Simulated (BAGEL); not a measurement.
# H2CO (formaldehyde): HF/6-31G(d) (density fitting with qzvpp-jkfit, spherical functions)

What is the vertical ionisation energy of H2CO (formaldehyde) at HF/6-31G* (density fitting with qzvpp-jkfit, spherical functions)? 

The results are computed with BAGEL 1.2.2.

**Experimental background.**

NIST CCCBDB quotes, for the gas: vertical ionisation energy 10.88 eV; dipole moment 2.33 D.

How close the calculation comes is told below.

## (1) Starting point

H2CO: 4 atoms, total charge 0, spin state singlet. SMILES: `C=O`. The coordinates come from a PBE0-D4/def2-TZVP relaxation.

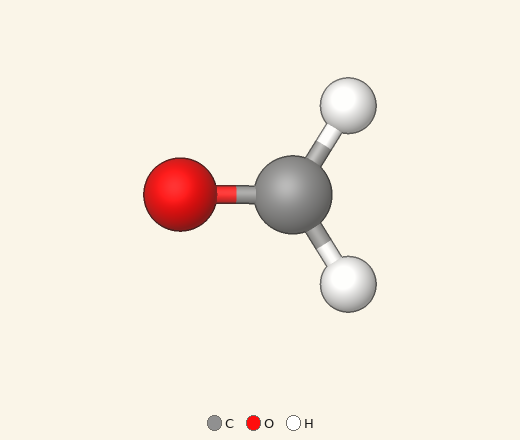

Viewed from a chosen angle; carbon grey, oxygen red, hydrogen white.

## (2) A single-point energy at HF/6-31G(d) (density fitting with qzvpp-jkfit, spherical functions)

job.json

```json
{ "bagel": [

{
  "title": "molecule",
  "basis": "6-31gs.json",
  "df_basis": "qzvpp-jkfit",
  "angstrom": true,
  "geometry": [
    { "atom": "C", "xyz": [      -0.002800,      -0.002200,      -0.003300 ] },
    { "atom": "O", "xyz": [       0.692000,       0.544400,       0.801300 ] },
    { "atom": "H", "xyz": [      -0.544800,       0.559700,      -0.790500 ] },
    { "atom": "H", "xyz": [      -0.144300,      -1.101900,      -0.007500 ] }
  ]
},

{
  "title": "hf"
},

{
  "title": "print",
  "file": "orbitals.molden",
  "orbitals": true
}

]}
```

The basis set 6-31G* is read from a file made from the Basis Set Exchange's data (not shown).

Launch:

```console
BAGEL_NUM_THREADS=1 BAGEL job.json > job.out
```

Standard output:

```text
* using 1 threads per process

  ===============================================================
  ===============================================================

  *** Geometry ***

  { "atom" : "C", "xyz" : [     -0.005291,     -0.004157,     -0.006236 ] },
  { "atom" : "O", "xyz" : [      1.307690,      1.028767,      1.514238 ] },
  { "atom" : "H", "xyz" : [     -1.029523,      1.057680,     -1.493829 ] },
  { "atom" : "H", "xyz" : [     -0.272687,     -2.082289,     -0.014173 ] },

  Number of auxiliary basis functions:      188

  Since a DF basis is specified, we compute 2- and 3-index integrals:
    o Being stored without compression. Storage requirement is 0.002 GB

  Number of basis functions:       32
  Number of electrons      :       16

    * METHOD: MOLECULE                             0.02

  *** RHF ***

  === Nuclear Repulsion ===
    31.4580731864

      * DIIS with orbital gradients will be used.

  === RHF iteration (6-31gs.json) ===
      0       -113.71547585          0.04462230           0.00
      1       -113.77531235          0.03661213           0.00
      2       -113.86356440          0.00305403           0.00
      3       -113.86475437          0.00089423           0.00
      4       -113.86489317          0.00041584           0.00
      5       -113.86494182          0.00010430           0.00
      6       -113.86494366          0.00001691           0.00
      7       -113.86494369          0.00000299           0.00
      8       -113.86494369          0.00000066           0.00
      9       -113.86494369          0.00000030           0.00
     10       -113.86494369          0.00000003           0.00
     11       -113.86494369          0.00000001           0.00
    * SCF iteration converged.

    * Permanent dipole moment:
           (    0.618073,     0.486188,     0.715743) a.u.

    * METHOD: HF                                   0.05

    * METHOD: PRINT                                0.00

  ===============================================================
```

It took 0.24 s on 1 thread of Arm Neoverse V2, shared host.

## (3) The doublet cation, same level

calc.json

```json
{ "bagel": [

{
  "title": "molecule",
  "basis": "6-31gs.json",
  "df_basis": "qzvpp-jkfit",
  "angstrom": true,
  "geometry": [
    { "atom": "C", "xyz": [      -0.002800,      -0.002200,      -0.003300 ] },
    { "atom": "O", "xyz": [       0.692000,       0.544400,       0.801300 ] },
    { "atom": "H", "xyz": [      -0.544800,       0.559700,      -0.790500 ] },
    { "atom": "H", "xyz": [      -0.144300,      -1.101900,      -0.007500 ] }
  ]
},

{
  "title": "uhf",
  "charge": 1,
  "nopen": 1
},

{
  "title": "print",
  "file": "orbitals.molden",
  "orbitals": true
}

]}
```

The basis set 6-31G* is read from a file made from the Basis Set Exchange's data (not shown).

Launch:

```console
BAGEL_NUM_THREADS=1 BAGEL calc.json > calc.out
```

Standard output:

```text
* using 1 threads per process

  ===============================================================
  ===============================================================

  *** Geometry ***

  { "atom" : "C", "xyz" : [     -0.005291,     -0.004157,     -0.006236 ] },
  { "atom" : "O", "xyz" : [      1.307690,      1.028767,      1.514238 ] },
  { "atom" : "H", "xyz" : [     -1.029523,      1.057680,     -1.493829 ] },
  { "atom" : "H", "xyz" : [     -0.272687,     -2.082289,     -0.014173 ] },

  Number of auxiliary basis functions:      188

  Since a DF basis is specified, we compute 2- and 3-index integrals:
    o Being stored without compression. Storage requirement is 0.002 GB

  Number of basis functions:       32
  Number of electrons      :       16

    * METHOD: MOLECULE                             0.02

  *** Open-shell HF ***

  === Nuclear Repulsion ===
    31.4580731864

      * DIIS with orbital gradients will be used.

  === UHF iteration (6-31gs.json) ===
      0       -113.32151572          0.08555278           0.00
      1       -113.38746988          0.07997125           0.00
      2       -113.43141242          0.06362517           0.00
      3       -113.50614032          0.00889205           0.00
      4       -113.51535813          0.00421124           0.00
      5       -113.51783414          0.00102699           0.00
      6       -113.51805265          0.00020167           0.00
      7       -113.51812528          0.00005681           0.00
      8       -113.51816155          0.00004172           0.00
      9       -113.51817463          0.00004155           0.00
     10       -113.51818572          0.00003795           0.00
     11       -113.51821078          0.00002640           0.00
     12       -113.51822687          0.00000792           0.00
     13       -113.51822671          0.00000194           0.00
     14       -113.51822700          0.00000225           0.00
     15       -113.51822699          0.00000179           0.00
     16       -113.51822699          0.00000043           0.00
     17       -113.51822700          0.00000008           0.00
     18       -113.51822700          0.00000002           0.00
     19       -113.51822700          0.00000001           0.00
    * SCF iteration converged.

    * S^2 (UHF) is 0.7861

    * Permanent dipole moment:
           (    0.728536,     0.573169,     0.843640) a.u.

    * METHOD: UHF                                  0.10

    * METHOD: PRINT                                0.00

  ===============================================================
```

It took 0.28 s on 1 thread of Arm Neoverse V2, shared host.

## (4) What came out

At HF/6-31G* (density fitting with qzvpp-jkfit, spherical functions):

```
                                          quantity          value
                        singlet H2CO: total energy  -113.86494 Eh
                       singlet H2CO: dipole moment         2.70 D
                         singlet H2CO: HOMO energy      -11.85 eV
                         singlet H2CO: LUMO energy        3.87 eV
                       singlet H2CO: HOMO–LUMO gap       15.72 eV
                      doublet cation: total energy  -113.51823 Eh
                              doublet cation: ⟨S²⟩          0.786
vertical ionisation energy (to the doublet cation)       9.435 eV
```

What this shows: The vertical ionisation energy comes to 9.43 eV (218 kcal/mol). The negative HOMO energy of the first species, 11.85 eV, lies 2.42 eV above that difference. The measured vertical value is 10.88 eV (NIST CCCBDB): this level is 1.45 eV (13 %) too low. At HF/6-31G*: Experiment gives 2.33 D for the dipole moment (NIST CCCBDB), so the computed value is 0.37 D (16 %) too high.
